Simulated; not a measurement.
## Single-point calculation of B$_{6}$CN$_{6}$O (part 1 of 2)

B$_{6}$CN$_{6}$O (slab, 14 atoms in the cell), computed with DFT PBE+D3(BJ), scalar-relativistic, plane waves, PAW, PAW set soft_1, no spin polarisation.

The structure derives from a Materials Project entry. Figures and captions count atoms from 1; the log counts them from 0 in places.

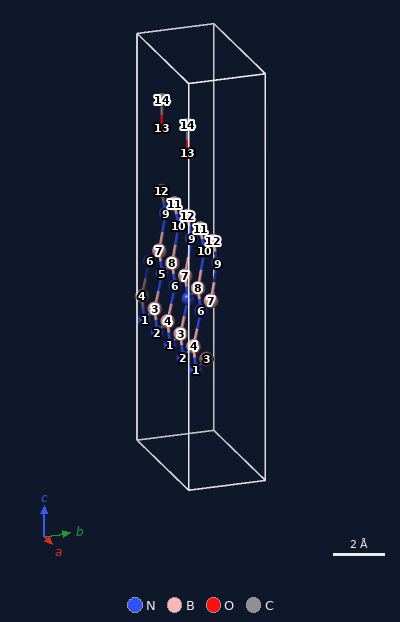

Fig. 1: The structure (ball-and-stick view of the 2 × 1 repeat of the cell, with the vacuum cut short, seen slightly off an axis; neighbours outside the cell are drawn fainter; atoms are numbered from 1 in the order of the input). An atom can appear more than once, as a periodic image.

### Input
```yaml
crystal:
  lattice:
    - [5.0107822412, 0.0, 0.0]
    - [-1.2526955603, 3.3759068938, 0.0]
    - [0.0, 0.0, 23.4909410918]
  atoms:
    - { symbol: "N", position: [0.0225224602, 0.0900898407, 0.1702784058] }
    - { symbol: "N", position: [0.5225224602, 0.0900898407, 0.1702784058] }
    - { symbol: B, position: [0.28420514, 0.1368205599, 0.2003255066] }
    - { symbol: B, position: [0.78420514, 0.1368205599, 0.2003255066] }
    - { symbol: "N", position: [0.3069455749, 0.2277822996, 0.2604984987] }
    - { symbol: "N", position: [0.8069455749, 0.2277822996, 0.2604984987] }
    - { symbol: B, position: [0.0673540579, 0.269418951, 0.2889306542] }
    - { symbol: B, position: [0.5673540579, 0.269418951, 0.2889306542] }
    - { symbol: "N", position: [0.086648463, 0.3466275829, 0.3525939473] }
    - { symbol: "N", position: [0.586648463, 0.3466275829, 0.3525939473] }
    - { symbol: B, position: [0.3437108329, 0.3748773406, 0.3806122989] }
    - { symbol: B, position: [0.8437108329, 0.3748773406, 0.3806122989] }
    - { symbol: O, position: [0.5937108329, 1.1248773406, 0.5253489438] }
    - { symbol: C, position: [0.5937108329, 1.1248773406, 0.5743039855] }
basis:
  ecutwfc: 420
kpoints:
  mp_grid: { grid: [6, 8, 1] }
hamiltonian:
  xc: pbe
  pseudopotentials: { kind: paw, paw: { folder: soft_1 } }
  dispersion: d3bj
scf:
  occupations: { method: gaussian, width: 0.05 }
output:
  forces: true
  eigenvalues: true
  write_density: true
  write_potential: true
  elf: true
  volumetric_format: npy
efield:
  axis: 3
  dipole_correction: true
  ramp_width: 0.04
```

Run on 1 thread of Intel Xeon (Sapphire Rapids), 32 GiB of memory available, shared host.

Command:
```bash
dft run input.yaml --threads 1 --pin off --max-ram 3072MiB --backend cpu --events-out ev --progress --plain --runs-dir out
```

### Log
```
Engine: dft, x86_64-unknown-linux-gnu
Pseudopotentials: kind: paw
Pseudopotential: N, paw, valence charge 5, recommended cutoff 420 eV (normal), [file]
Pseudopotential: B, paw, valence charge 3, recommended cutoff 420 eV (normal), [file]
Pseudopotential: O, paw, valence charge 6, recommended cutoff 420 eV (normal), [file]
Pseudopotential: C, paw, valence charge 4, recommended cutoff 420 eV (normal), [file]
Functional definition: PBE
  parameter kappa = 0.804
  parameter beta = 0.06672455060314922
  exchange = pbe_x(kappa = kappa, mu = beta*pi^2/3)
  correlation = pbe_c(beta = beta)
Crystal: 14 atoms, lattice volume = 397.371 Å³
Basis set: ecut = 420 eV, 7707 PW (Γ), exchange–correlation on 72×50×320 points (8 copies of the dense FFT grid, shifted against one another)
Bands: 43, of which v1, the nominal top of the filled ones, is band 29 counted from 1 (28 counted from 0)
Symmetry: 1 space group operations
Space group: P1 (ITA 1), of the structure as read, at distance tolerance 7.4e-5 Å
k-points: 26 of 48 (time reversal used)
Non-local potential: N, projectors of the file, l = 0: 2, l = 1: 2, l = 2: 1
Non-local potential: B, projectors of the file, l = 0: 2, l = 1: 2, l = 2: 1
Non-local potential: O, projectors of the file, l = 0: 2, l = 1: 2, l = 2: 1
Non-local potential: C, projectors of the file, l = 0: 2, l = 1: 2, l = 2: 1
PAW form: soft (Blöchl's): semilocal exchange-correlation on the pseudo side does not see the compensation charge
PAW one-centre angular grid: N, 110 points (default); XC on 64 Gauss nodes
PAW one-centre angular grid: B, 110 points (default); XC on 64 Gauss nodes
PAW one-centre angular grid: O, 110 points (default); XC on 64 Gauss nodes
PAW one-centre angular grid: C, 110 points (default); XC on 64 Gauss nodes
Initial wavefunctions: pseudopotential atomic-orbital guess
Functional: x = pbe(κ = 0.804, μ = 0.2195149727645171), c = pbe(β = 0.06672455060314922)
SCF iter   1: F=—  HF=-4076.336838 eV  |F-HF|=—  |Δ(HF+E_count)|=         —  Δρ=1.01e-1  dr2=1.04e2  ethr=3.10e-3  p=0.000 e·Å  D=2.45e-6 V/Å  ΔV_dip=-0.00 eV  dr2_dipole=2.43e1  V_vac-E_F(+/−)=8.57/8.57 eV  ⟨swp⟩=6.1  Hψ=5175  notcnv=0  defer=75
efield: sawtooth ramp at fractional position 0.8523 (placed from the atoms, in the widest stretch of the axis that holds none; the zero of the levels goes with the place), width 0.0400; the density the first Hamiltonian is built on has a dipole p = 0.000 e·Å; the dipole correction subtracts the counter field D = 2.45e-6 V/Å, which shifts the + side's vacuum level by -0.00 eV against the − side's; the planar-averaged density in the ramp window peaks in size at 3.0e-6 e/Å³
preconditioner: auto → Resta (q_TF=auto, 1.980 Å⁻¹)  ε∞=1.9  [insulator: Δε(μ)=3.097 eV  Ē_g=14.548 eV  σ=0.050 eV  W_gap=1.00  n_scr=56 (ndim 8)  ℏωp=13.9 eV  f_vac=0.538  D(μ)=0.00/eV (n_scr^D=0)  ε∞_Penn≈1.9  vacuum switching on, ρ_ref=1.5e-2 e/Å³]
SCF iter   2: F=—  HF=-4336.366159 eV  |F-HF|=—  |Δ(HF+E_count)|=    2.60e2  Δρ=2.92e-1  dr2=8.41e3  ethr=3.10e-3  p=2.955 e·Å  D=1.35e0 V/Å  ΔV_dip=-31.61 eV  dr2_dipole=7.67e3  V_vac-E_F(+/−)=-5.37/26.23 eV  ⟨swp⟩=29.4  Hψ=19107  notcnv=0  defer=238  recentre
preconditioner: auto → LDOS  [metal: Δε(μ)=0.042 eV  Ē_g=13.752 eV  σ=0.050 eV  W_gap=0.41  n_scr=56 (ndim 8)  ℏωp=13.4 eV  f_vac=0.558  D(μ)=4.29/eV (n_scr^D=16)  β→1.0]
SCF iter   3: F=—  HF=-4071.888644 eV  |F-HF|=—  |Δ(HF+E_count)|=    2.64e2  Δρ=8.61e-2  dr2=8.95e1  ethr=3.10e-3  p=0.037 e·Å  D=1.69e-2 V/Å  ΔV_dip=-0.40 eV  dr2_dipole=2.27e1  V_vac-E_F(+/−)=8.28/8.68 eV  ⟨swp⟩=11.0  Hψ=9364  notcnv=0  defer=192
SCF iter   4: F=—  HF=-4065.938943 eV  |F-HF|=—  |Δ(HF+E_count)|=    5.95e0  Δρ=7.23e-2  dr2=3.25e1  ethr=3.10e-3  p=0.042 e·Å  D=1.93e-2 V/Å  ΔV_dip=-0.45 eV  dr2_dipole=6.39e0  V_vac-E_F(+/−)=9.60/10.06 eV  ⟨swp⟩=6.0  Hψ=2379  notcnv=0  defer=193
SCF iter   5: F=—  HF=-4070.090049 eV  |F-HF|=—  |Δ(HF+E_count)|=    4.15e0  Δρ=1.00e-1  dr2=3.33e2  ethr=3.10e-3  p=0.185 e·Å  D=8.41e-2 V/Å  ΔV_dip=-1.98 eV  dr2_dipole=9.53e1  V_vac-E_F(+/−)=8.35/10.33 eV  ⟨swp⟩=5.4  Hψ=2636  notcnv=0  defer=204  recentre
SCF iter   6: F=—  HF=-4061.039076 eV  |F-HF|=—  |Δ(HF+E_count)|=    9.05e0  Δρ=3.61e-2  dr2=1.26e1  ethr=3.10e-3  p=0.150 e·Å  D=6.82e-2 V/Å  ΔV_dip=-1.60 eV  dr2_dipole=3.59e0  V_vac-E_F(+/−)=7.37/8.97 eV  ⟨swp⟩=5.7  Hψ=2447  notcnv=0  defer=189
SCF iter   7: F=—  HF=-4061.768043 eV  |F-HF|=—  |Δ(HF+E_count)|=   7.29e-1  Δρ=3.32e-2  dr2=5.33e1  ethr=3.10e-3  p=0.195 e·Å  D=8.88e-2 V/Å  ΔV_dip=-2.09 eV  dr2_dipole=1.78e1  V_vac-E_F(+/−)=5.27/7.35 eV  ⟨swp⟩=6.2  Hψ=3051  notcnv=0  defer=185  recentre
SCF iter   8: F=—  HF=-4061.197236 eV  |F-HF|=—  |Δ(HF+E_count)|=   5.71e-1  Δρ=5.22e-2  dr2=9.50e1  ethr=3.10e-3  p=0.138 e·Å  D=6.28e-2 V/Å  ΔV_dip=-1.48 eV  dr2_dipole=3.03e1  V_vac-E_F(+/−)=7.47/8.96 eV  ⟨swp⟩=4.8  Hψ=2353  notcnv=0  defer=177
SCF iter   9: F=—  HF=-4059.850218 eV  |F-HF|=—  |Δ(HF+E_count)|=    1.35e0  Δρ=1.42e-2  dr2=4.68e-1  ethr=3.10e-3  p=0.167 e·Å  D=7.59e-2 V/Å  ΔV_dip=-1.78 eV  dr2_dipole=1.15e-1  V_vac-E_F(+/−)=6.52/8.31 eV  ⟨swp⟩=3.8  Hψ=2642  notcnv=0  defer=177
SCF iter  10: F=—  HF=-4060.551524 eV  |F-HF|=—  |Δ(HF+E_count)|=   7.01e-1  Δρ=2.90e-2  dr2=3.56e1  ethr=8.07e-4  p=0.187 e·Å  D=8.53e-2 V/Å  ΔV_dip=-2.00 eV  dr2_dipole=1.23e1  V_vac-E_F(+/−)=5.75/7.76 eV  ⟨swp⟩=4.8  Hψ=1617  notcnv=0  defer=177  recentre
SCF iter  11: F=—  HF=-4060.291803 eV  |F-HF|=—  |Δ(HF+E_count)|=   2.60e-1  Δρ=2.30e-2  dr2=2.02e1  ethr=8.07e-4  p=0.195 e·Å  D=8.88e-2 V/Å  ΔV_dip=-2.09 eV  dr2_dipole=7.05e0  V_vac-E_F(+/−)=5.78/7.87 eV  ⟨swp⟩=2.3  Hψ=1413  notcnv=0  defer=170
SCF iter  12: F=—  HF=-4059.989498 eV  |F-HF|=—  |Δ(HF+E_count)|=   3.02e-1  Δρ=1.71e-2  dr2=1.01e1  ethr=8.07e-4  p=0.228 e·Å  D=1.04e-1 V/Å  ΔV_dip=-2.44 eV  dr2_dipole=3.54e0  V_vac-E_F(+/−)=5.69/8.14 eV  ⟨swp⟩=3.4  Hψ=1149  notcnv=0  defer=167
SCF iter  13: F=—  HF=-4059.934025 eV  |F-HF|=—  |Δ(HF+E_count)|=   5.55e-2  Δρ=2.34e-2  dr2=1.92e1  ethr=8.07e-4  p=0.293 e·Å  D=1.33e-1 V/Å  ΔV_dip=-3.13 eV  dr2_dipole=6.35e0  V_vac-E_F(+/−)=5.57/8.70 eV  ⟨swp⟩=3.8  Hψ=1620  notcnv=0  defer=174
SCF iter  14: F=—  HF=-4059.767709 eV  |F-HF|=—  |Δ(HF+E_count)|=   1.66e-1  Δρ=3.99e-3  dr2=6.76e-2  ethr=8.07e-4  p=0.292 e·Å  D=1.33e-1 V/Å  ΔV_dip=-3.12 eV  dr2_dipole=7.97e-4  V_vac-E_F(+/−)=5.35/8.47 eV  ⟨swp⟩=3.0  Hψ=1108  notcnv=0  defer=174
SCF iter  15: F=—  HF=-4059.760086 eV  |F-HF|=—  |Δ(HF+E_count)|=   7.62e-3  Δρ=2.45e-3  dr2=1.64e-1  ethr=1.17e-4  p=0.302 e·Å  D=1.37e-1 V/Å  ΔV_dip=-3.23 eV  dr2_dipole=4.68e-2  V_vac-E_F(+/−)=5.26/8.49 eV  ⟨swp⟩=2.6  Hψ=2275  notcnv=0  defer=173  recentre
SCF iter  16: F=—  HF=-4059.762859 eV  |F-HF|=—  |Δ(HF+E_count)|=   2.77e-3  Δρ=3.64e-3  dr2=4.64e-1  ethr=1.17e-4  p=0.300 e·Å  D=1.36e-1 V/Å  ΔV_dip=-3.21 eV  dr2_dipole=1.60e-1  V_vac-E_F(+/−)=5.33/8.53 eV  ⟨swp⟩=1.2  Hψ=956  notcnv=0  defer=171
SCF iter  17: F=—  HF=-4059.757728 eV  |F-HF|=—  |Δ(HF+E_count)|=   5.13e-3  Δρ=5.67e-4  dr2=2.44e-3  ethr=1.17e-4  p=0.295 e·Å  D=1.35e-1 V/Å  ΔV_dip=-3.16 eV  dr2_dipole=3.36e-4  V_vac-E_F(+/−)=5.34/8.50 eV  ⟨swp⟩=1.1  Hψ=950  notcnv=0  defer=171
SCF iter  18: F=—  HF=-4059.758240 eV  |F-HF|=—  |Δ(HF+E_count)|=   5.11e-4  Δρ=1.35e-3  dr2=5.17e-2  ethr=4.20e-6  p=0.293 e·Å  D=1.33e-1 V/Å  ΔV_dip=-3.14 eV  dr2_dipole=1.74e-2  V_vac-E_F(+/−)=5.35/8.48 eV  ⟨swp⟩=1.2  Hψ=949  notcnv=0  defer=171
SCF iter  19: F=—  HF=-4059.757608 eV  |F-HF|=—  |Δ(HF+E_count)|=   6.31e-4  Δρ=2.39e-4  dr2=3.18e-4  ethr=4.20e-6  p=0.296 e·Å  D=1.35e-1 V/Å  ΔV_dip=-3.17 eV  dr2_dipole=2.30e-5  V_vac-E_F(+/−)=5.33/8.50 eV  ⟨swp⟩=1.0  Hψ=946  notcnv=0  defer=171
SCF iter  20: F=—  HF=-4059.757591 eV  |F-HF|=—  |Δ(HF+E_count)|=   1.76e-5  Δρ=1.24e-4  dr2=1.93e-4  ethr=5.48e-7  p=0.296 e·Å  D=1.35e-1 V/Å  ΔV_dip=-3.16 eV  dr2_dipole=4.92e-5  V_vac-E_F(+/−)=5.34/8.50 eV  ⟨swp⟩=1.5  Hψ=991  notcnv=0  defer=171
SCF iter  21: F=—  HF=-4059.757592 eV  |F-HF|=—  |Δ(HF+E_count)|=   8.87e-7  Δρ=6.13e-5  dr2=2.39e-5  ethr=3.33e-7  p=0.296 e·Å  D=1.35e-1 V/Å  ΔV_dip=-3.16 eV  dr2_dipole=4.85e-6  V_vac-E_F(+/−)=5.34/8.50 eV  ⟨swp⟩=1.0  Hψ=945  notcnv=0  defer=171
SCF iter  22: F=—  HF=-4059.757731 eV  |F-HF|=—  |Δ(HF+E_count)|=   1.39e-4  Δρ=1.51e-5  dr2=1.20e-6  ethr=4.12e-8  p=0.295 e·Å  D=1.35e-1 V/Å  ΔV_dip=-3.16 eV  dr2_dipole=1.73e-7  V_vac-E_F(+/−)=5.34/8.50 eV  ⟨swp⟩=2.1  Hψ=1480  notcnv=0  defer=171
SCF iter  23: F=—  HF=-4059.757732 eV  |F-HF|=—  |Δ(HF+E_count)|=   9.28e-7  Δρ=7.33e-6  dr2=2.27e-7  ethr=2.08e-9  p=0.295 e·Å  D=1.35e-1 V/Å  ΔV_dip=-3.16 eV  dr2_dipole=1.50e-12  V_vac-E_F(+/−)=5.34/8.50 eV  ⟨swp⟩=2.2  Hψ=1639  notcnv=0  defer=171
SCF iter  24: F=-4059.757732 eV  HF=-4059.757732 eV  |F-HF|=1.84e-7  |Δ(HF+E_count)|=   4.46e-7  Δρ=2.63e-6  dr2=2.94e-8  ethr=1.72e-10  p=0.295 e·Å  D=1.35e-1 V/Å  ΔV_dip=-3.16 eV  dr2_dipole=3.60e-9  V_vac-E_F(+/−)=5.34/8.50 eV  ⟨swp⟩=28.7  Hψ=12294  notcnv=0
SCF 1 converged in 24 iterations: F = -4059.757732 eV  dr2 = 2.94e-8
  greatest PAW one-centre occupation: 0.892 electrons in one spin orbital (limit 2), on the O atom at site 12 (counted from 0), in its partial waves of l = 0
```

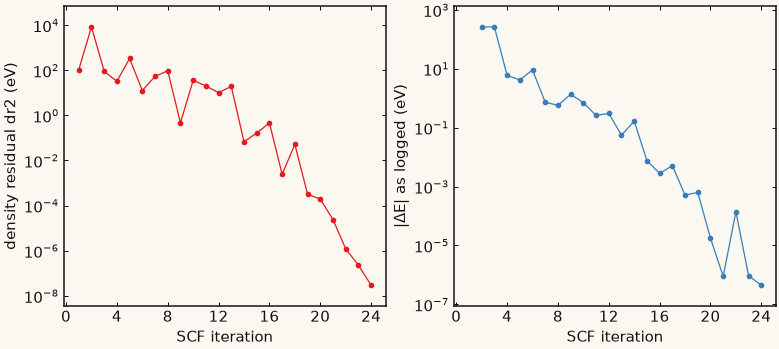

Fig. 2: Convergence of the self-consistent field: density residual dr2 and size of the energy change against the SCF iteration. The residual falls unevenly and jumps up by a factor of two or more 7 times on the way down.

The PBE+D3(BJ) single point behind this (14 atoms in its input) took 83 s on one thread of Intel Xeon Platinum 8488C (Sapphire Rapids). The machine was shared with other jobs. The program was a development build.
